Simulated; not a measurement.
# Single-point calculation, with input and output: TaO₃ (part 1 of 2)

TaO₃ (P4mm, 12 atoms in the cell), computed with DFT PBEsol, scalar-relativistic, plane waves, PAW, spin-polarised.

The structure derives from a Materials Project entry. It belongs to a series of runs on one base structure; here: the crystal opened by +3.00 A across the cut. Figures and captions count atoms from 1; the log counts them from 0 in places.

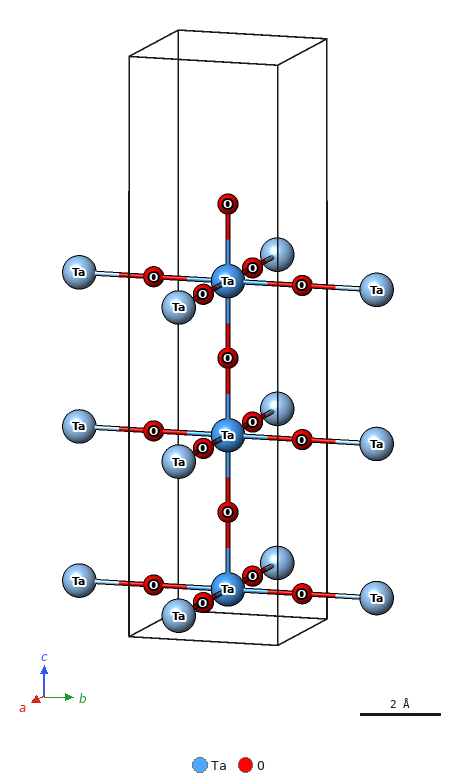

Fig. 1: The structure as given in the input (ball-and-stick view of the cell of the calculation, seen slightly off an axis; neighbours outside the cell are drawn fainter). An atom can appear more than once, as a periodic image. Near neighbours in the periodic cell (some may lie outside the picture): Ta has 5 O at 1.96 Å; Ta has 6 O at 1.96 Å; O has 2 Ta at 1.96 Å; O has 1 Ta at 1.96 Å.

Input file
```yaml
crystal:
  lattice:
    - [0.0, -3.9232450167, 0.0]
    - [0.0, 0.0, -3.9232450167]
    - [14.76973505, 0.0, 0.0]
  atoms:
    - { symbol: Ta, position: [0.5, 0.5, 0.0663935466] }
    - { symbol: Ta, position: [0.5, 0.5, 0.3320208583] }
    - { symbol: Ta, position: [0.5, 0.5, 0.5976481701] }
    - { symbol: O, position: [0.5, 0.5, 0.1992072025], spin: 0.2 }
    - { symbol: O, position: [0.5, 0.5, 0.4648345142], spin: 0.2 }
    - { symbol: O, position: [0.5, 0.5, 0.730461826], spin: 0.2 }
    - { symbol: O, position: [0.5, 0.0, 0.0663935466], spin: 0.2 }
    - { symbol: O, position: [0.5, 0.0, 0.3320208583], spin: 0.2 }
    - { symbol: O, position: [0.5, 0.0, 0.5976481701], spin: 0.2 }
    - { symbol: O, position: [0.0, 0.5, 0.0663935466], spin: 0.2 }
    - { symbol: O, position: [0.0, 0.5, 0.3320208583], spin: 0.2 }
    - { symbol: O, position: [0.0, 0.5, 0.5976481701], spin: 0.2 }
basis:
  ecutwfc: 420
kpoints:
  mp_grid: { grid: [12, 12, 4] }
hamiltonian:
  xc: pbesol
scf:
  occupations: { method: gaussian, width: 0.15 }
output:
  forces: true
  stress: true
  eigenvalues: true
  populations: true
magnetization:
  spin_polarized: true
```

Run as:
```bash
dft run input.yaml --threads 2 --pin off --max-ram 5120MiB --backend cpu --events-out ev --progress --plain --runs-dir out
```

Output
```
Engine: dft, aarch64-unknown-linux-gnu
Pseudopotentials: kind: paw
Pseudopotential: Ta, paw, valence charge 13, recommended cutoff 420 eV (normal), Ta.paw
Pseudopotential: O, paw, valence charge 6, recommended cutoff 420 eV (normal), O.paw
Functional definition: PBEsol
  exchange = pbesol_x
  correlation = pbesol_c
Crystal: 12 atoms, lattice volume = 227.334 Å³
Basis set: ecut = 420 eV, 4497 PW (Γ), exchange–correlation on 54×54×200 points (8 copies of the dense FFT grid, shifted against one another)
Bands: 60, of which v1, the nominal top of the filled ones, is band 47 counted from 1 (46 counted from 0)
Symmetry: 8 space group operations
Space group: P4mm (ITA 99), of the structure as read, at distance tolerance 6.1e-5 Å
Magnetic group: BNS 99.163 (UNI 823), of the structure as read, at distance tolerance 6.1e-5 Å
k-points: 84 of 576 (time reversal used)
Non-local potential: Ta, projectors of the file, l = 0: 3, l = 1: 2, l = 2: 2, l = 3: 1
Non-local potential: O, projectors of the file, l = 0: 2, l = 1: 2, l = 2: 1
PAW form: soft (Blöchl's): semilocal exchange-correlation on the pseudo side does not see the compensation charge
PAW frozen core: Ta, regenerated for the run's functional, and the local potential with it (the file was generated under x = pbe(κ = 0.804, μ = 0.2195149727645171), c = pbe(β = 0.06672455060314922))
PAW frozen core: O, regenerated for the run's functional, and the local potential with it (the file was generated under x = pbe(κ = 0.804, μ = 0.2195149727645171), c = pbe(β = 0.06672455060314922))
PAW one-centre angular grid: Ta, 590 points (default); XC on 64 Gauss nodes
PAW one-centre angular grid: O, 110 points (default); XC on 64 Gauss nodes
Initial density: superposition of atomic densities (chi_scale 0.1, normalization cell, long waves kept (reshape's long-wave potential 0.90 eV rms))
Starting moments: Σ|m| = 1.8 μB on 9 of 12 sites
Initial wavefunctions: pseudopotential atomic-orbital guess
Functional: x = pbesol(κ = 0.804, μ = 0.12345679012345678), c = pbesol(β = 0.046)
SCF iter   1: F=—  HF=-34458.205328 eV  |F-HF|=—  |Δ(HF+E_count)|=         —  Δρ=5.34e-2 (↑3.29e-2 ↓5.34e-2)  dr2=2.48e1  dr2_m=1.46e0  M=1.598 μB ∫|m|=2.345 μB  β_m=0.30  ethr=3.10e-3  ⟨swp⟩=5.2  Hψ=36969  notcnv=0
Mixer restart at iter 1: flushing history
preconditioner: auto → none  [metal: Δε(μ)=0.018 eV  Ē_g=10.419 eV  σ=0.150 eV  W_gap=0.07  n_scr=58 (ndim 8)  ℏωp=20.5 eV  f_vac=0.252  D(μ)=5.78/eV (n_scr^D=38)  sad-step TF]
SCF iter   2: F=—  HF=-34459.520171 eV  |F-HF|=—  |Δ(HF+E_count)|=    1.31e0  Δρ=3.78e-2 (↑2.12e-2 ↓3.78e-2)  dr2=1.25e1  dr2_m=9.95e-1  M=1.929 μB ∫|m|=2.386 μB  β_m=0.43  ethr=3.10e-3  ⟨swp⟩=2.1  Hψ=16464  notcnv=0  defer=794
SCF iter   3: F=—  HF=-34471.853286 eV  |F-HF|=—  |Δ(HF+E_count)|=         —  Δρ=7.62e-2 (↑1.83e-2 ↓7.62e-2)  dr2=9.16e1  dr2_m=3.09e0  M=2.767 μB ∫|m|=3.127 μB  β_m=0.51  ethr=3.10e-3  ⟨swp⟩=4.6  Hψ=23926  notcnv=0  defer=942
Mixer restart at iter 3: flushing history
SCF iter   4: F=—  HF=-34591.256703 eV  |F-HF|=—  |Δ(HF+E_count)|=    1.19e2  Δρ=2.27e-1 (↑2.27e-1 ↓2.22e-1)  dr2=4.31e3  dr2_m=9.72e-1  M=0.489 μB ∫|m|=0.631 μB  β_m=0.17  ethr=3.10e-3  ⟨swp⟩=18.9  Hψ=81371  notcnv=0  defer=1360  recentre
SCF iter   5: F=—  HF=-34468.671182 eV  |F-HF|=—  |Δ(HF+E_count)|=    1.23e2  Δρ=4.93e-2 (↑1.65e-2 ↓4.93e-2)  dr2=5.16e1  dr2_m=1.31e0  M=2.273 μB ∫|m|=2.674 μB  β_m=0.21  ethr=3.10e-3  ⟨swp⟩=6.4  Hψ=40471  notcnv=0  defer=767
SCF iter   6: F=—  HF=-34467.660547 eV  |F-HF|=—  |Δ(HF+E_count)|=    1.01e0  Δρ=1.61e-2 (↑1.61e-2 ↓1.53e-2)  dr2=4.17e0  dr2_m=2.34e-1  M=2.713 μB ∫|m|=3.059 μB  β_m=0.17  ethr=3.10e-3  ⟨swp⟩=4.0  Hψ=18062  notcnv=0  defer=797
SCF iter   7: F=—  HF=-34467.750066 eV  |F-HF|=—  |Δ(HF+E_count)|=   8.95e-2  Δρ=1.39e-2 (↑1.39e-2 ↓1.09e-2)  dr2=1.20e0  dr2_m=1.68e-1  M=2.658 μB ∫|m|=3.025 μB  β_m=0.34  ethr=3.10e-3  ⟨swp⟩=2.4  Hψ=12970  notcnv=0  defer=756
SCF iter   8: F=—  HF=-34468.431716 eV  |F-HF|=—  |Δ(HF+E_count)|=   6.82e-1  Δρ=9.39e-3 (↑9.39e-3 ↓7.63e-3)  dr2=7.75e-1  dr2_m=7.30e-2  M=2.679 μB ∫|m|=3.077 μB  β_m=0.30  ethr=1.29e-3  ⟨swp⟩=2.0  Hψ=15223  notcnv=0  defer=767
SCF iter   9: F=—  HF=-34468.865602 eV  |F-HF|=—  |Δ(HF+E_count)|=   4.34e-1  Δρ=4.02e-3 (↑3.78e-3 ↓4.02e-3)  dr2=4.57e-2  dr2_m=2.04e-2  M=2.777 μB ∫|m|=3.218 μB  β_m=0.36  ethr=8.33e-4  ⟨swp⟩=2.4  Hψ=16445  notcnv=0  defer=726
SCF iter  10: F=—  HF=-34468.952324 eV  |F-HF|=—  |Δ(HF+E_count)|=   8.67e-2  Δρ=2.43e-3 (↑1.99e-3 ↓2.43e-3)  dr2=1.14e-1  dr2_m=2.56e-3  M=2.837 μB ∫|m|=3.321 μB  β_m=0.36  ethr=4.91e-5  ⟨swp⟩=2.2  Hψ=17954  notcnv=0  defer=725
SCF iter  11: F=—  HF=-34468.951894 eV  |F-HF|=—  |Δ(HF+E_count)|=   4.29e-4  Δρ=1.29e-3 (↑1.15e-3 ↓1.29e-3)  dr2=1.36e-2  dr2_m=2.11e-3  M=2.828 μB ∫|m|=3.322 μB  β_m=0.42  ethr=4.91e-5  ⟨swp⟩=1.9  Hψ=12863  notcnv=0  defer=718
SCF iter  12: F=—  HF=-34468.953352 eV  |F-HF|=—  |Δ(HF+E_count)|=   1.46e-3  Δρ=1.36e-3 (↑6.56e-4 ↓1.36e-3)  dr2=1.16e-2  dr2_m=1.96e-3  M=2.824 μB ∫|m|=3.327 μB  β_m=0.46  ethr=1.46e-5  ⟨swp⟩=2.1  Hψ=14030  notcnv=0  defer=718
SCF iter  13: F=—  HF=-34468.953033 eV  |F-HF|=—  |Δ(HF+E_count)|=   3.19e-4  Δρ=6.31e-4 (↑3.71e-4 ↓6.31e-4)  dr2=2.05e-3  dr2_m=4.63e-4  M=2.834 μB ∫|m|=3.344 μB  β_m=0.46  ethr=1.25e-5  ⟨swp⟩=1.0  Hψ=10143  notcnv=0  defer=719
SCF iter  14: F=—  HF=-34468.953007 eV  |F-HF|=—  |Δ(HF+E_count)|=   2.59e-5  Δρ=2.09e-4 (↑1.45e-4 ↓2.09e-4)  dr2=5.30e-4  dr2_m=3.80e-5  M=2.839 μB ∫|m|=3.350 μB  β_m=0.40  ethr=2.21e-6  ⟨swp⟩=2.1  Hψ=13777  notcnv=0  defer=718
SCF iter  15: F=—  HF=-34468.952992 eV  |F-HF|=—  |Δ(HF+E_count)|=   1.54e-5  Δρ=1.14e-4 (↑9.40e-5 ↓1.14e-4)  dr2=1.10e-4  dr2_m=1.68e-5  M=2.841 μB ∫|m|=3.353 μB  β_m=0.54  ethr=5.70e-7  ⟨swp⟩=1.3  Hψ=10215  notcnv=0  defer=718
SCF iter  16: F=—  HF=-34468.953006 eV  |F-HF|=—  |Δ(HF+E_count)|=   1.40e-5  Δρ=1.58e-4 (↑6.01e-5 ↓1.58e-4)  dr2=2.91e-4  dr2_m=1.37e-5  M=2.843 μB ∫|m|=3.356 μB  β_m=0.38  ethr=1.18e-7  ⟨swp⟩=2.0  Hψ=14662  notcnv=0  defer=718  recentre
SCF iter  17: F=—  HF=-34468.952996 eV  |F-HF|=—  |Δ(HF+E_count)|=   9.33e-6  Δρ=4.93e-5 (↑2.63e-5 ↓4.93e-5)  dr2=3.10e-5  dr2_m=2.00e-6  M=2.842 μB ∫|m|=3.356 μB  β_m=0.29  ethr=1.18e-7  ⟨swp⟩=2.0  Hψ=13468  notcnv=0  defer=718
SCF iter  18: F=—  HF=-34468.951048 eV  |F-HF|=—  |Δ(HF+E_count)|=   1.95e-3  Δρ=2.11e-5 (↑2.11e-5 ↓1.99e-5)  dr2=8.49e-7  dr2_m=5.18e-7  M=2.843 μB ∫|m|=3.357 μB  β_m=0.39  ethr=3.34e-8  ⟨swp⟩=2.0  Hψ=16750  notcnv=0  defer=718
SCF iter  19: F=—  HF=-34468.951048 eV  |F-HF|=—  |Δ(HF+E_count)|=   1.21e-7  Δρ=1.23e-5 (↑1.09e-5 ↓1.23e-5)  dr2=1.83e-7  dr2_m=1.83e-7  M=2.843 μB ∫|m|=3.357 μB  β_m=0.50  ethr=9.13e-10  ⟨swp⟩=2.0  Hψ=14509  notcnv=0  defer=718
SCF iter  20: F=—  HF=-34468.951048 eV  |F-HF|=—  |Δ(HF+E_count)|=   5.98e-9  Δρ=7.57e-6 (↑5.29e-6 ↓7.57e-6)  dr2=6.09e-7  dr2_m=2.98e-8  M=2.843 μB ∫|m|=3.357 μB  β_m=0.40  ethr=1.97e-10  ⟨swp⟩=2.2  Hψ=15947  notcnv=0  defer=718
SCF iter  21: F=—  HF=-34468.951048 eV  |F-HF|=—  |Δ(HF+E_count)|=   1.34e-8  Δρ=2.77e-6 (↑1.71e-6 ↓2.77e-6)  dr2=3.20e-8  dr2_m=8.04e-9  M=2.843 μB ∫|m|=3.357 μB  β_m=0.44  ethr=1.97e-10  ⟨swp⟩=2.0  Hψ=15119  notcnv=0  defer=718
SCF iter  22: F=-34468.951048 eV  HF=-34468.951048 eV  |F-HF|=3.54e-9  |Δ(HF+E_count)|=   1.59e-9  Δρ=1.24e-6 (↑1.01e-6 ↓1.24e-6)  dr2=5.44e-9  dr2_m=1.23e-9  M=2.843 μB ∫|m|=3.357 μB  ethr=3.44e-11  ⟨swp⟩=17.0  Hψ=51973  notcnv=0
SCF 1 converged in 22 iterations: F = -34468.951048 eV  dr2 = 5.44e-9
  greatest PAW one-centre occupation: 1.000 electrons in one spin orbital (limit 2), on the Ta atom at site 2 (counted from 0), in its partial waves of l = 0
```

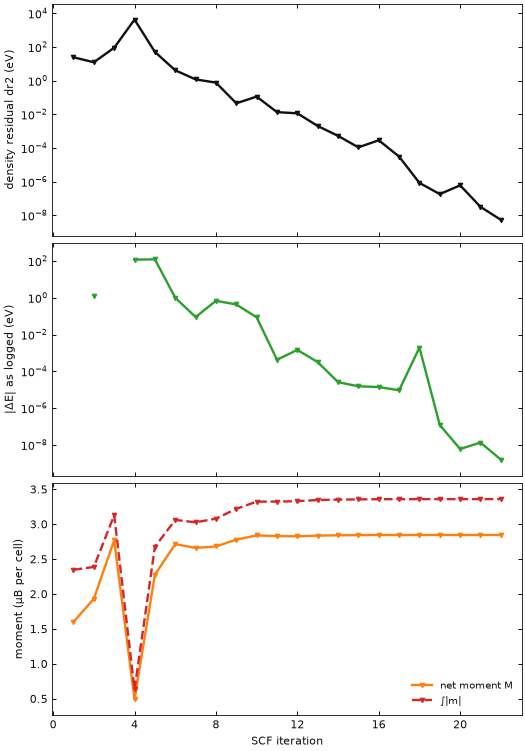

Fig. 2: Convergence of the self-consistent field: density residual dr2, size of the energy change and magnetic moment against the SCF iteration. The residual falls unevenly and jumps up by a factor of two or more 5 times on the way down. The net moment goes from 1.6 to 2.8 μB per cell, with excursions between 0.5 and 2.8 on the way.

```
SCF converged after 22 iterations
Magnetization: 2.8426 μB (47.9213 up, 45.0787 down)
Absolute magnetization: 3.3572 μB (∫|ρ↑−ρ↓|, with the PAW one-centre terms)
Spin contamination: 0.0388 ħ² per cell (⟨S²⟩ above its minimum at these occupations)
Per-site moments (μB) at R_I (Å): [(-0.011899643560689585, 0.8091692846943751), (-0.03402091274488771, 0.8091692842150071), (-0.06036878612242997, 0.8091692846943751), (0.165383029602246, 0.8091692842150071), (0.29332112001805244, 0.8091692848242583), (0.9031919213767873, 0.8091692848242583), (0.03547300854950627, 0.8091692846943751), (0.2812895013102826, 0.8091692846943751), (0.3565472148251968, 0.8091692846943751), (0.035473008549506246, 0.8091692846943751), (0.2812895013102828, 0.8091692846943751), (0.35654721482519663, 0.8091692846943751)]
Free energy (F): -34468.951048 eV
Harris-Foulkes:  -34468.951048 eV  (|F-HF|=3.54e-9)
Internal energy: -34468.863924 eV  (E = F + TS)
E sigma→0 (E₀):  -34468.907486 eV
Entropy (-TS):   -0.087124 eV (-7.260 meV/atom)
Fermi energy:    2.240878 eV
```

The PBEsol single point behind this (12 atoms in its input) took 5.7 min of wall time on 2 threads of Arm Neoverse V1, with a peak memory of 1.6 GiB. The host was shared with other jobs. The program was a development build.
